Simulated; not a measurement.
# Molecular dynamics, with input and output: CH4AlBS (part 1 of 2)

System: CH4AlBS, SMILES [CH3][Al]1[BH][S]1.
Method: RKS revPBE/def2-SVP.

The geometry comes from this level: PBE0-D4/def2-TZVP. Figures and captions count atoms from 1; the log counts them from 0 in places.

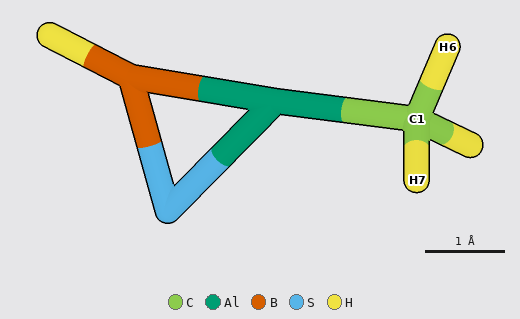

**Figure 1.** The starting structure (stick view, seen at a tilt; atoms are numbered from 1 in the order of the input). Sticks mark near contacts. Bond lengths as drawn: Al–B 2.00 Å, Al–C 1.94 Å, Al–S 2.22 Å, B–H 1.19 Å, B–S 1.80 Å and C–H 1.09 Å.

Input file:
```yaml
crystal:
  periodic: [false, false, false]
  atoms:
    - {symbol: C, position_ang: [-0.521389, 1.486682, -0.483727]}
    - {symbol: Al, position_ang: [0.115758, -0.203764, 0.226796]}
    - {symbol: B, position_ang: [0.780119, -1.913190, 1.028048]}
    - {symbol: S, position_ang: [0.486338, -2.173727, -0.726276]}
    - {symbol: H, position_ang: [-1.499016, 1.352884, -0.954590]}
    - {symbol: H, position_ang: [-0.612016, 2.251086, 0.290043]}
    - {symbol: H, position_ang: [0.165435, 1.853177, -1.251660]}
    - {symbol: H, position_ang: [1.176870, -2.710249, 1.815665]}
basis:
  gaussian: {orbitals: def2-SVP}
hamiltonian: {xc: {name: revPBE}}
md: {timestep: 0.5 fs, n_steps: 20, ensemble: nvt_langevin, temperature: 1500, initial_velocities: maxwell_boltzmann, friction: 0.01, seed: 410}
```

Hardware: 2 threads of Arm Neoverse V1, 23 GiB of memory available, shared host.

Command:
```bash
dft run in.yaml --threads 2 --pin off --events-out ev --progress --plain --max-ram 4352MiB
```

What the program printed:
```
Functional definition: revPBE
  name "revPBE"
  cite "Zhang & Yang, Phys. Rev. Lett. 80, 890 (1998) doi:10.1103/PhysRevLett.80.890"
  cite "Perdew, Burke & Ernzerhof, Phys. Rev. Lett. 77, 3865 (1996) doi:10.1103/PhysRevLett.77.3865"
  parameter kappa = 1.245
  parameter beta = 0.06672455060314922
  exchange = pbe_x(kappa = kappa, mu = beta*pi^2/3)
  correlation = pbe_c(beta = beta)
942 factors; their error is unknown
mean field evaluation 1: about -19189.8061 eV, gradient 6.2e1 eV
mean field evaluation 2: about -19176.0101 eV, gradient 8.5e1 eV
mean field evaluation 4: about -19200.2993 eV, gradient 1.0e1 eV
mean field evaluation 8: about -19200.6581 eV, gradient 1.6e-1 eV
mean field evaluation 16: about -19200.6102 eV, gradient 4.8e-5 eV
mean field -19200.61021321 eV, -705.6094106943 hartree, gradient 4.8e-5 eV, S^2 0.000000; 0 other end points of the search recorded, 0 dependent functions left out
the calculation of the forces begins
reference -19200.61025940 eV, -705.6094123920 hartree; 22, 22 occupied and 62, 62 virtual orbitals, 942 factors
md step     0: t =     0.00 fs  T =  1312.5 K  F+E_penalty+E_count = -19200.61021321 eV  E_kin = 1.357230 eV  (26 SCF iters)
these checks for a lower state are left out or cut short: starts, cluster_reference, orbital_swaps, neighbouring_geometries, increment
942 factors; their error is unknown
mean field -19200.58871220 eV, -705.6086205469 hartree, gradient 9.1e-6 eV, S^2 0.000000; 0 other end points of the search recorded, 0 dependent functions left out
[... from here on the field's lines of each further geometry are left out, up to the last ...]
md step     1: t =     0.50 fs  T =  1345.2 K  F+E_penalty+E_count = -19200.58871220 eV  E_kin = 1.391002 eV  (29 SCF iters)
md step     2: t =     1.00 fs  T =  1332.5 K  F+E_penalty+E_count = -19200.54751846 eV  E_kin = 1.377878 eV  (29 SCF iters)
md step     3: t =     1.50 fs  T =  1225.5 K  F+E_penalty+E_count = -19200.49726165 eV  E_kin = 1.267250 eV  (29 SCF iters)
md step     4: t =     2.00 fs  T =  1157.4 K  F+E_penalty+E_count = -19200.45049009 eV  E_kin = 1.196854 eV  (29 SCF iters)
md step     5: t =     2.50 fs  T =  1032.1 K  F+E_penalty+E_count = -19200.41610062 eV  E_kin = 1.067234 eV  (29 SCF iters)
md step     6: t =     3.00 fs  T =   998.7 K  F+E_penalty+E_count = -19200.39249588 eV  E_kin = 1.032763 eV  (29 SCF iters)
md step     7: t =     3.50 fs  T =  1003.8 K  F+E_penalty+E_count = -19200.37367282 eV  E_kin = 1.038046 eV  (29 SCF iters)
md step     8: t =     4.00 fs  T =  1078.1 K  F+E_penalty+E_count = -19200.35081142 eV  E_kin = 1.114857 eV  (28 SCF iters)
md step     9: t =     4.50 fs  T =  1043.7 K  F+E_penalty+E_count = -19200.31190343 eV  E_kin = 1.079257 eV  (29 SCF iters)
md step    10: t =     5.00 fs  T =   970.0 K  F+E_penalty+E_count = -19200.26251338 eV  E_kin = 1.003039 eV  (29 SCF iters)
md step    11: t =     5.50 fs  T =   879.6 K  F+E_penalty+E_count = -19200.20865225 eV  E_kin = 0.909533 eV  (29 SCF iters)
md step    12: t =     6.00 fs  T =   781.3 K  F+E_penalty+E_count = -19200.15789145 eV  E_kin = 0.807943 eV  (29 SCF iters)
md step    13: t =     6.50 fs  T =   755.8 K  F+E_penalty+E_count = -19200.13007438 eV  E_kin = 0.781588 eV  (29 SCF iters)
md step    14: t =     7.00 fs  T =   822.7 K  F+E_penalty+E_count = -19200.12992120 eV  E_kin = 0.850776 eV  (29 SCF iters)
md step    15: t =     7.50 fs  T =   839.7 K  F+E_penalty+E_count = -19200.15307225 eV  E_kin = 0.868269 eV  (28 SCF iters)
md step    16: t =     8.00 fs  T =   837.6 K  F+E_penalty+E_count = -19200.19775322 eV  E_kin = 0.866153 eV  (29 SCF iters)
md step    17: t =     8.50 fs  T =   828.5 K  F+E_penalty+E_count = -19200.25064651 eV  E_kin = 0.856735 eV  (29 SCF iters)
md step    18: t =     9.00 fs  T =   873.2 K  F+E_penalty+E_count = -19200.29069321 eV  E_kin = 0.902930 eV  (28 SCF iters)
md step    19: t =     9.50 fs  T =   894.3 K  F+E_penalty+E_count = -19200.30852570 eV  E_kin = 0.924819 eV  (29 SCF iters)
the calculation of the forces begins
reference -19200.30197783 eV, -705.5980832531 hartree; 22, 22 occupied and 62, 62 virtual orbitals, 942 factors
942 factors; their error is unknown
mean field evaluation 192: about -19200.3019 eV, gradient 1.5e-3 eV
mean field -19200.30193232 eV, -705.5980815806 hartree, gradient 1.1e-5 eV, S^2 0.000000; 1 other end points of the search recorded, 0 dependent functions left out
the calculation of the forces begins
reference -19200.30197783 eV, -705.5980832531 hartree; 22, 22 occupied and 62, 62 virtual orbitals, 942 factors
md step    20: t =    10.00 fs  T =   936.4 K  F+E_penalty+E_count = -19200.30193232 eV  E_kin = 0.968346 eV  (27 SCF iters)
```

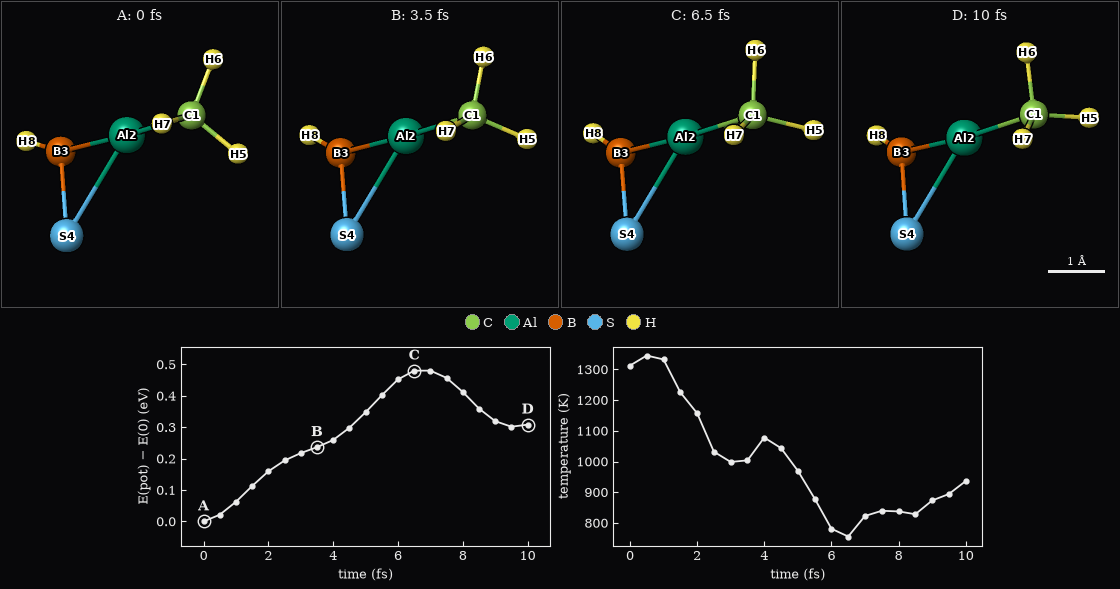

**Figure 2.** Frames of the molecular dynamics (ball-and-stick, seen at a tilt) above the curves, on which the letters mark them. The trajectory kept here has 21 frames over 10 fs. The temperature starts at 1312 K, ranges from 756 to 1345 K and averages 856 K over the second half. The potential energy ends 0.308 eV above its first value. After an unweighted best fit of the last frame on the first, the root-mean-square displacement is 0.30 Å.

```
Total energy: -19200.30197783 eV, -705.5980832531 hartree
Atom 0 at    -0.570608     1.503353    -0.527113 Å, force     1.595770     0.397307     0.943224 eV/Å
Atom 1 at     0.143713    -0.221561     0.162231 Å, force    -0.423022     1.771131     0.480166 eV/Å
Atom 2 at     0.745808    -1.907771     1.080346 Å, force    -0.462595     1.323541    -0.268051 eV/Å
Atom 3 at     0.524136    -2.141600    -0.684604 Å, force     0.364092    -1.951093    -1.185420 eV/Å
Atom 4 at    -1.630965     1.522289    -0.259798 Å, force    -0.708763     0.061965    -0.590930 eV/Å
Atom 5 at    -0.140035     2.232856     0.233943 Å, force    -0.112890    -0.261864    -0.614273 eV/Å
Atom 6 at    -0.237702     1.843287    -1.548700 Å, force    -0.673326    -0.277069     0.488545 eV/Å
Atom 7 at     0.990241    -2.574422     1.998843 Å, force     0.420734    -1.063918     0.746739 eV/Å
Dipole moment:    -0.102091     0.406398    -0.063619 e Å
```

Trajectory as extended XYZ (Å, eV, eV/Å), 21 frames, from step=0 to step=20:
```
8
Properties=species:S:1:pos:R:3:forces:R:3 step=0 time_fs=0.0 energy=-19200.61021 temperature=1312.5
C    -0.5214    1.4867   -0.4837    0.0781  -0.2210   0.0775
Al    0.1158   -0.2038    0.2268   -0.0241   0.3392   0.3523
B     0.7801   -1.9132    1.0280   -0.0392   0.2648   0.1805
S     0.4863   -2.1737   -0.7263    0.0118  -0.5585  -0.7161
H    -1.4990    1.3529   -0.9546   -0.5187  -0.0521  -0.2594
H    -0.6120    2.2511    0.2900   -0.0493   0.4107   0.4105
H     0.1654    1.8532   -1.2517    0.3509   0.2069  -0.4136
H     1.1769   -2.7102    1.8157    0.1905  -0.3900   0.3683
8
Properties=species:S:1:pos:R:3:forces:R:3 step=1 time_fs=0.5 energy=-19200.58871 temperature=1345.2
C    -0.5251    1.4866   -0.4870    0.7796  -0.3992  -0.1839
Al    0.1166   -0.2055    0.2233   -0.0450   0.4435   0.3625
B     0.7765   -1.9150    1.0271    0.0916   0.0346   0.5845
S     0.4886   -2.1714   -0.7232    0.0263  -0.6768  -0.8351
H    -1.5113    1.3633   -0.9054   -0.9799  -0.1343  -0.5515
H    -0.5940    2.2332    0.2887    0.0124   0.7672   0.7340
H     0.1555    1.8497   -1.2772    0.0551   0.0957  -0.1611
H     1.1653   -2.7122    1.8445    0.0598  -0.1306   0.0506
8
Properties=species:S:1:pos:R:3:forces:R:3 step=2 time_fs=1.0 energy=-19200.54752 temperature=1332.5
C    -0.5291    1.4861   -0.4908    1.3410  -0.5158  -0.4065
Al    0.1174   -0.2074    0.2200   -0.0695   0.5484   0.3778
B     0.7737   -1.9170    1.0260    0.2080  -0.1741   0.9959
S     0.4909   -2.1690   -0.7202    0.0421  -0.8002  -0.9568
H    -1.5262    1.3741   -0.8564   -1.3439  -0.1902  -0.7638
H    -0.5747    2.2194    0.2880    0.0989   1.0181   0.9642
H     0.1459    1.8451   -1.3018   -0.2182   0.0009   0.0641
H     1.1547   -2.7134    1.8752   -0.0584   0.1131  -0.2750
8
Properties=species:S:1:pos:R:3:forces:R:3 step=3 time_fs=1.5 energy=-19200.49726 temperature=1225.5
C    -0.5331    1.4857   -0.4944    1.7277  -0.5839  -0.6006
Al    0.1183   -0.2089    0.2167   -0.0914   0.6413   0.4009
B     0.7719   -1.9191    1.0251    0.2993  -0.3393   1.3831
S     0.4929   -2.1667   -0.7173    0.0583  -0.9216  -1.0724
H    -1.5422    1.3844   -0.8090   -1.5727  -0.2152  -0.8848
H    -0.5533    2.2096    0.2880    0.1922   1.1714   1.0976
H     0.1356    1.8393   -1.3257   -0.4577  -0.0747   0.2620
H     1.1447   -2.7134    1.9066   -0.1557   0.3220  -0.5860
8
Properties=species:S:1:pos:R:3:forces:R:3 step=4 time_fs=2.0 energy=-19200.45049 temperature=1157.4
C    -0.5365    1.4855   -0.4972    1.8502  -0.6152  -0.8238
Al    0.1193   -0.2102    0.2136   -0.1139   0.7271   0.4225
B     0.7699   -1.9209    1.0246    0.3663  -0.4569   1.7161
S     0.4948   -2.1644   -0.7145    0.0743  -1.0364  -1.1785
H    -1.5611    1.3944   -0.7642   -1.5530  -0.2055  -0.9009
H    -0.5298    2.2025    0.2890    0.2790   1.2535   1.1560
H     0.1243    1.8348   -1.3492   -0.6753  -0.1463   0.4587
H     1.1353   -2.7117    1.9356   -0.2276   0.4797  -0.8502
8
Properties=species:S:1:pos:R:3:forces:R:3 step=5 time_fs=2.5 energy=-19200.41610 temperature=1032.1
C    -0.5386    1.4853   -0.4994    1.6499  -0.5790  -0.9921
Al    0.1202   -0.2115    0.2108   -0.1364   0.8128   0.4402
B     0.7678   -1.9223    1.0245    0.4089  -0.5336   1.9933
S     0.4969   -2.1619   -0.7119    0.0910  -1.1456  -1.2769
H    -1.5834    1.4040   -0.7221   -1.2390  -0.1701  -0.8403
H    -0.5065    2.1981    0.2921    0.3530   1.2332   1.1025
H     0.1112    1.8326   -1.3719   -0.8523  -0.2075   0.6369
H     1.1256   -2.7087    1.9614   -0.2750   0.5897  -1.0635
8
Properties=species:S:1:pos:R:3:forces:R:3 step=6 time_fs=3.0 energy=-19200.39250 temperature=998.7
C    -0.5401    1.4853   -0.5013    1.2008  -0.4390  -0.9690
Al    0.1211   -0.2127    0.2081   -0.1544   0.8934   0.4603
B     0.7663   -1.9236    1.0242    0.4304  -0.5768   2.2335
S     0.4989   -2.1596   -0.7095    0.1060  -1.2479  -1.3757
H    -1.6089    1.4118   -0.6813   -0.7068  -0.1199  -0.7584
H    -0.4841    2.1984    0.2977    0.3971   1.0702   0.8963
H     0.0961    1.8317   -1.3911   -0.9709  -0.2447   0.7509
H     1.1154   -2.7046    1.9843   -0.3022   0.6648  -1.2378
```

The run behind this (8 atoms in its input) took 28 s of wall time on 2 threads of Arm Neoverse V1. The machine was shared, and the program was a development build.
